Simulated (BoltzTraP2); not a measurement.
# BaAlGeH: S against the chemical potential

BaAlGeH, trigonal, space group P3m1 (No. 156), a = 4.329 Å and c = 5.092 Å. Bands from the unnamed code with PBEsol, interpolated and summed by BoltzTraP2 with a constant relaxation time.

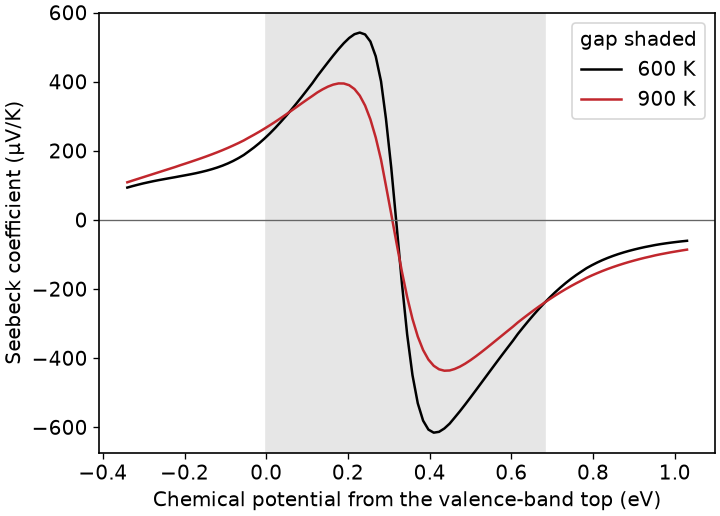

At 600 K S reaches 542 µV/K on the hole side of the gap and −616 µV/K on the electron side. It passes through zero at 0.32 eV, where the parts of holes and electrons cancel, close to the middle of the gap. The rule of Goldsmid and Sharp, E_g ≈ 2e|S|T at the largest |S|, gives 0.74 eV; the gap of these bands is 0.68 eV. PBEsol tends to make gaps too small, and the peaks with them. Spin–orbit coupling is left out; it would split the bands at the edges, which can change the curves for holes most.

Values given without a source come from calculations.

Measured cost of this study's runs, whether or not they are used above (PBEsol, BaAlGeH, 4 atoms), all on 2 threads of AMD EPYC 9R45 (Zen 5), shared host:

| program | run | k-mesh | cutoff | dense mesh | wall time |
| --- | --- | --- | --- | --- | --- |
| unnamed code | cell relaxation | 9×9×6 | 420 eV | – | 9.6 s |
| unnamed code | SCF, dense-mesh levels and bands, from a saved state | 9×9×6 | 420 eV | 18×18×12 | 11 s |
| BoltzTraP2 | BoltzTraP2 interpolation and integration | – | – | 18×18×12 | 3.3 s |
